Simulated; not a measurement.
**Single-point calculation of LuCdPd (part 1 of 2)**

LuCdPd (Pnma, 24 atoms in the cell), computed with DFT, PBE, plane waves, PAW, no spin polarisation.

The structure derives from an entry of the Crystallography Open Database. Figures and captions count atoms from 1; the log counts them from 0 in places.

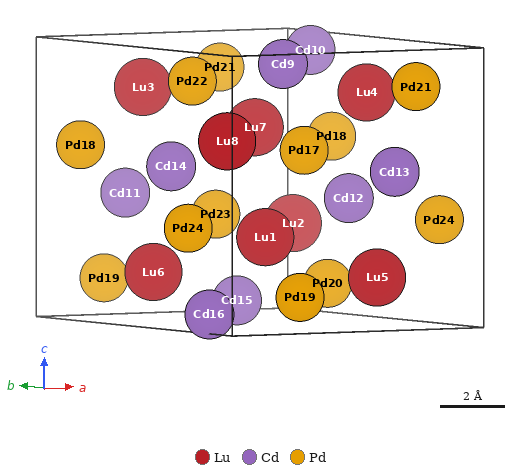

Figure 1. The structure (spheres-only view of the cell of the calculation, seen at an oblique angle; atoms are numbered from 1 in the order of the input). An atom can appear more than once, as a periodic image.

### Input file
```yaml
crystal:
  lattice:
    - [7.1704019072, -4.0229471049, 0.0]
    - [-7.1704019072, -4.0229471049, 0.0]
    - [0.0, 0.0, -8.8155937249]
  atoms:
    - { symbol: Lu, position: [0.4021818118, 0.3478181882, 0.3171323328] }
    - { symbol: Lu, position: [0.9021818118, 0.8478181882, 0.3171323328] }
    - { symbol: Lu, position: [0.3478181882, 0.9021818118, 0.8171323328] }
    - { symbol: Lu, position: [0.8478181882, 0.4021818118, 0.8171323328] }
    - { symbol: Lu, position: [0.6521818118, 0.0978181882, 0.1828676672] }
    - { symbol: Lu, position: [0.1521818118, 0.5978181882, 0.1828676672] }
    - { symbol: Lu, position: [0.5978181882, 0.6521818118, 0.6828676672] }
    - { symbol: Lu, position: [0.0978181882, 0.1521818118, 0.6828676672] }
    - { symbol: Cd, position: [0.4417836278, 0.3082163722, 0.9377811742] }
    - { symbol: Cd, position: [0.9417836278, 0.8082163722, 0.9377811742] }
    - { symbol: Cd, position: [0.3082163722, 0.9417836278, 0.4377811742] }
    - { symbol: Cd, position: [0.8082163722, 0.4417836278, 0.4377811742] }
    - { symbol: Cd, position: [0.6917836278, 0.0582163722, 0.5622188258] }
    - { symbol: Cd, position: [0.1917836278, 0.5582163722, 0.5622188258] }
    - { symbol: Cd, position: [0.5582163722, 0.6917836278, 0.0622188258] }
    - { symbol: Cd, position: [0.0582163722, 0.1917836278, 0.0622188258] }
    - { symbol: Pd, position: [0.4891675548, 0.2608324452, 0.6313085913] }
    - { symbol: Pd, position: [0.9891675548, 0.7608324452, 0.6313085913] }
    - { symbol: Pd, position: [0.2608324452, 0.9891675548, 0.1313085913] }
    - { symbol: Pd, position: [0.7608324452, 0.4891675548, 0.1313085913] }
    - { symbol: Pd, position: [0.7391675548, 0.0108324452, 0.8686914087] }
    - { symbol: Pd, position: [0.2391675548, 0.5108324452, 0.8686914087] }
    - { symbol: Pd, position: [0.5108324452, 0.7391675548, 0.3686914087] }
    - { symbol: Pd, position: [0.0108324452, 0.2391675548, 0.3686914087] }
basis:
  ecutwfc: 420
  precision: f64
kpoints:
  mp_grid: { grid: [4, 4, 4], shift: [0.5, 0.5, 0.5] }
hamiltonian:
  xc: pbe
scf:
  occupations: { method: gaussian, width: 0.05 }
  eigensolver: { kind: davidson }
output:
  forces: true
  eigenvalues: true
  stress: true
```

Launch command:
```bash
dft run input.yaml --threads 8 --pin off --max-ram 14336MiB --backend cpu --events-out ev --progress --plain --runs-dir out
```

### What the program printed
```
Engine: dft, aarch64-unknown-linux-gnu
Pseudopotentials: kind: paw
Pseudopotential: Lu, paw, valence charge 25, recommended cutoff 420 eV (normal), Lu.paw
Pseudopotential: Cd, paw, valence charge 20, recommended cutoff 420 eV (normal), Cd.paw
Pseudopotential: Pd, paw, valence charge 18, recommended cutoff 420 eV (normal), Pd.paw
Functional definition: PBE
  parameter kappa = 0.804
  parameter beta = 0.06672455060314922
  exchange = pbe_x(kappa = kappa, mu = beta*pi^2/3)
  correlation = pbe_c(beta = beta)
Crystal: 24 atoms, lattice volume = 508.592 Å³
Basis set: ecut = 420 eV, 9943 PW (Γ), exchange–correlation on 120×120×120 points (8 copies of the dense FFT grid, shifted against one another)
Bands: 303, of which v1, the nominal top of the filled ones, is band 252 counted from 1 (251 counted from 0)
Symmetry: 16 space group operations
Space group: Pnma (ITA 62), of the structure as read, at distance tolerance 8.0e-5 Å
k-points: 12 of 64
Non-local potential: Lu, projectors of the file, l = 0: 3, l = 1: 2, l = 2: 2, l = 3: 3
Non-local potential: Cd, projectors of the file, l = 0: 3, l = 1: 2, l = 2: 2, l = 3: 1
Non-local potential: Pd, projectors of the file, l = 0: 2, l = 1: 2, l = 2: 2, l = 3: 1
PAW form: soft (Blöchl's): semilocal exchange-correlation on the pseudo side does not see the compensation charge
PAW one-centre angular grid: Lu, 590 points (default); XC on 64 Gauss nodes
PAW one-centre angular grid: Cd, 590 points (default); XC on 64 Gauss nodes
PAW one-centre angular grid: Pd, 590 points (default); XC on 64 Gauss nodes
Initial density: superposition of atomic densities (neutral atoms: chi_scale 0, normalization atom), corrected by the library's trained network
Initial wavefunctions: pseudopotential atomic-orbital guess
Functional: x = pbe(κ = 0.804, μ = 0.2195149727645171), c = pbe(β = 0.06672455060314922)
SCF iter   1: F=—  HF=-239693.863628 eV  |F-HF|=—  |Δ(HF+E_count)|=         —  Δρ=2.11e-3  dr2=4.78e-2  ethr=1.77e-3  ⟨swp⟩=6.1  Hψ=15328  notcnv=0
preconditioner: auto → Kerker (q_TF=auto, 2.724 Å⁻¹)  [metal: Δε(μ)=0.011 eV  Ē_g=11.546 eV  σ=0.050 eV  W_gap=0.13  n_scr=166 (ndim 8)  ℏωp=31.2 eV  f_vac=0.000  D(μ)=12.86/eV (n_scr^D=84)]
SCF iter   2: F=—  HF=-239693.863173 eV  |F-HF|=—  |Δ(HF+E_count)|=   4.55e-4  Δρ=1.32e-3  dr2=2.42e-2  ethr=9.49e-6  ⟨swp⟩=8.3  Hψ=8648  notcnv=0  defer=18
iter 3 solved again at ethr=2.04e-7 eV; its pass at ethr=4.81e-6 eV (dr2=1.03e-3 eV) is discarded
SCF iter   3: F=—  HF=-239693.859526 eV  |F-HF|=—  |Δ(HF+E_count)|=   3.65e-3  Δρ=4.13e-4  dr2=1.04e-3  ethr=2.04e-7  ⟨swp⟩=4.6  Hψ=15591  notcnv=0  defer=4
SCF iter   4: F=—  HF=-239693.859414 eV  |F-HF|=—  |Δ(HF+E_count)|=   1.12e-4  Δρ=3.05e-4  dr2=3.98e-4  ethr=2.04e-7  ⟨swp⟩=4.3  Hψ=8756  notcnv=0  defer=2
SCF iter   5: F=—  HF=-239693.859045 eV  |F-HF|=—  |Δ(HF+E_count)|=   3.69e-4  Δρ=1.22e-4  dr2=1.06e-4  ethr=7.90e-8  ⟨swp⟩=4.2  Hψ=8430  notcnv=0  defer=1
SCF iter   6: F=—  HF=-239693.859007 eV  |F-HF|=—  |Δ(HF+E_count)|=   3.83e-5  Δρ=5.50e-5  dr2=2.31e-5  ethr=2.11e-8  ⟨swp⟩=3.1  Hψ=7436  notcnv=0  defer=1
SCF iter   7: F=—  HF=-239693.858958 eV  |F-HF|=—  |Δ(HF+E_count)|=   4.91e-5  Δρ=1.80e-5  dr2=1.64e-6  ethr=4.57e-9  ⟨swp⟩=3.1  Hψ=8111  notcnv=0  defer=1
SCF iter   8: F=—  HF=-239693.858958 eV  |F-HF|=—  |Δ(HF+E_count)|=   2.49e-8  Δρ=7.96e-6  dr2=2.63e-7  ethr=3.26e-10  ⟨swp⟩=4.1  Hψ=7909  notcnv=0  defer=1
SCF iter   9: F=-239693.858958 eV  HF=-239693.858958 eV  |F-HF|=9.20e-9  |Δ(HF+E_count)|=   1.95e-8  Δρ=2.87e-6  dr2=2.97e-8  ethr=5.23e-11  ⟨swp⟩=4.1  Hψ=8380  notcnv=0  defer=1
SCF 1 converged in 9 iterations: F = -239693.858958 eV  dr2 = 2.97e-8
  Residual-converged pass: ⟨swp⟩=3.2  Hψ=9303  notcnv=0  max |occ|·‖R‖ = 6.6e-6 eV (tolerance 6.7e-6 eV)  dr2=3.06e-8  dr2_onsite=1.59e-8  max |Δocc| = 1.2e-9
  greatest PAW one-centre occupation: 1.000 electrons in one spin orbital (limit 2), on the Cd atom at site 15 (counted from 0), in its partial waves of l = 0
```

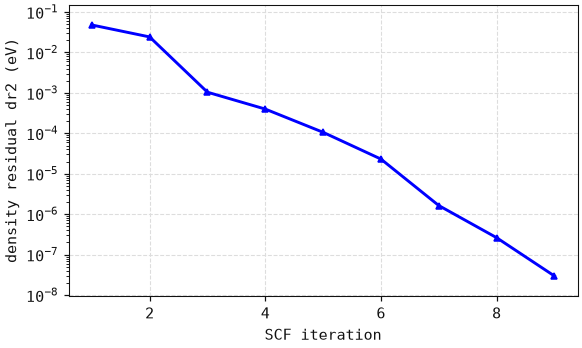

Figure 2. Convergence of the self-consistent field: density residual dr2 against the SCF iteration. The residual falls at every step.

```
SCF converged after 9 iterations
Free energy (F): -239693.858958 eV
Harris-Foulkes:  -239693.858958 eV  (|F-HF|=9.20e-9)
Internal energy: -239693.842425 eV  (E = F + TS)
E sigma→0 (E₀):  -239693.850692 eV
Entropy (-TS):   -0.016532 eV (-0.689 meV/atom)
Fermi energy:    16.066505 eV
--- Per-component energies (eV) ---
  E_band       = -4242.435258
  E_kinetic    = 11498.421044
  E_local      = -90610.431814  (includes V_loc(G=0)·N_el)
  E_nonlocal   = 6589.688667
  E_hartree    = 38967.990499
  E_xc         = -4521.450037
  E_vxc        = -5549.227705  (∫ρ·V_xc dr)
  E_paw        = -121642.532239  (= ΣΔE_a)
  E_vpaw       = -4106.864050  (= ΣTr[D̂ρ^β])
  E_aug_tail   = 0.002043  (compensation charges beyond the density's cutoff)
  E_ewald      = -79975.530587
  E_smearing   = -0.016532  (= −TS)
  E_closure    = -0.000000  (closes the sum)
  Σ components = -239693.858958   (vs F -239693.858958, Δ=0.00e0)
--- Forces (eV/Å), atoms counted from 1 ---
  atom   1  Lu     0.00485436    -0.00000000     0.02473677
  atom   2  Lu     0.00485436    -0.00000000     0.02473677
  atom   3  Lu    -0.00485436    -0.00000000     0.02473677
  atom   4  Lu    -0.00485436    -0.00000000     0.02473677
  atom   5  Lu     0.00485436    -0.00000000    -0.02473677
  atom   6  Lu     0.00485436    -0.00000000    -0.02473677
  atom   7  Lu    -0.00485436    -0.00000000    -0.02473677
  atom   8  Lu    -0.00485436    -0.00000000    -0.02473677
  atom   9  Cd    -0.03343572    -0.00000000    -0.01511979
  atom  10  Cd    -0.03343572     0.00000000    -0.01511979
  atom  11  Cd     0.03343572    -0.00000000    -0.01511979
  atom  12  Cd     0.03343572     0.00000000    -0.01511979
  atom  13  Cd    -0.03343572    -0.00000000     0.01511979
  atom  14  Cd    -0.03343572    -0.00000000     0.01511979
  atom  15  Cd     0.03343572    -0.00000000     0.01511979
  atom  16  Cd     0.03343572     0.00000000     0.01511979
  atom  17  Pd     0.01609531    -0.00000000     0.01048944
  atom  18  Pd     0.01609531    -0.00000000     0.01048944
  atom  19  Pd    -0.01609531     0.00000000     0.01048944
  atom  20  Pd    -0.01609531     0.00000000     0.01048944
  atom  21  Pd     0.01609531     0.00000000    -0.01048944
  atom  22  Pd     0.01609531     0.00000000    -0.01048944
  atom  23  Pd    -0.01609531     0.00000000    -0.01048944
  atom  24  Pd    -0.01609531     0.00000000    -0.01048944
  max |Σ_I F_I| component: 1.84e-17 eV/Å
--- Stress (GPa, compression-positive) ---
       -0.162143      -0.000000       0.000000
        0.000000       0.423511       0.000000
        0.000000       0.000000      -0.332188
  P = ⅓ Tr σ = -0.0236 GPa (-0.236 kbar)
--- Band table (eV; the first three rows and the last of 12) ---
  k-point 0: bands = ["-86.5932", "-86.5932", "-86.5927", "-86.5927", "-86.5919", "-86.5919", "-86.5914", "-86.5914", "-68.5795", "-68.5795", ... 93 levels left out ..., "7.2193", "7.2193", "7.2227", "7.2227", "7.2566", "7.2566", "7.2593", "7.2697", "7.2734", "7.2860", "7.3212", "7.3911", "7.3911", "7.5246", "7.5548", "7.5778", "7.5778", "7.5822", "7.5885", "7.5916", "7.5916", "7.6068", "7.6151", "7.6246", "7.6246", "7.6323", "7.6323", "7.6669", "7.6669",
      "7.6724", "7.6769", "7.8257", "7.8271", "8.6134", "10.0614", "10.5016", "10.5016", "10.7198", "10.7198", "10.7221", "10.7321", "10.7351", "10.7351", "10.7376", "10.7407", "10.7411", "10.7411", "10.7416", "10.7419", "10.7423", "10.7429", "10.7455", "10.7455", "10.7463", "10.7488", "10.7488", "10.7488", "10.7498", "10.7505", "10.7531", "10.7542", "10.7542", "10.7545", "10.7552", "10.7566", "10.7566", "10.7581", "10.7592", "10.7592",
      "10.7606", "10.7610", "10.7623", "10.7632", "10.7647", "10.7647", "10.7651", "10.7662", "10.7706", "10.7706", "10.7713", "10.7720", "10.7720", "10.7721", "10.7748", "10.7761", "10.7761", "10.7775", "10.7792", "10.7792", "10.7828", "10.7838", "10.7841", "10.7841", "11.2183", "11.3761", "11.7930", "11.7930", "11.9553", "12.0584", "12.0584", "12.2980", "12.4080", "12.4080", "12.4782", "12.4969", "12.5149", "12.5560", "12.5560", "12.6431",
      "12.6830", "12.6880", "12.7677", "12.7767", "12.7767", "12.7810", "12.8528", "12.8959", "12.8959", "12.9732", "13.0513", "13.0513", "13.0639", "13.1147", "13.1493", "13.1910", "13.1910", "13.1945", "13.2302", "13.2364", "13.2364", "13.3076", "13.3235", "13.3235", "13.4400", "13.5589", "13.6690", "13.6690", "13.8839", "13.9740", "14.0197", "14.0197", "14.9407", "14.9481", "14.9613", "14.9613", "15.3175", "15.3175", "15.6037", "15.9464",
      "15.9464", "16.3413", "16.6921", "16.6921", "16.7812", "16.8620", "16.8890", "16.8890", "16.9758", "17.3803", "17.8216", "17.8334", "17.8899", "17.8899", "18.1291", "18.1804", "18.1804", "18.3862", "18.5185", "18.8472", "18.8818", "19.1623", "19.1921", "19.4853", "19.4853", "19.4978", "19.6204", "19.6204", "19.7720", "20.0969", "20.0969", "20.1451", "20.3007", "20.4197", "20.4197", "20.6305", "20.6482", "20.7049", "20.7049", "20.9736",
      "21.0624", "21.0624", "21.1854", "21.5457", "21.8844", "21.8844", "22.3896", "22.7182", "22.7182", "22.7508", "22.8872"]
```

Timing: the run behind this (24 atoms in its input) took 55 s (wall time) on 8 threads of Arm Neoverse V1, with a peak memory of 5.7 GiB. The host was shared with other jobs. The program was a development build.
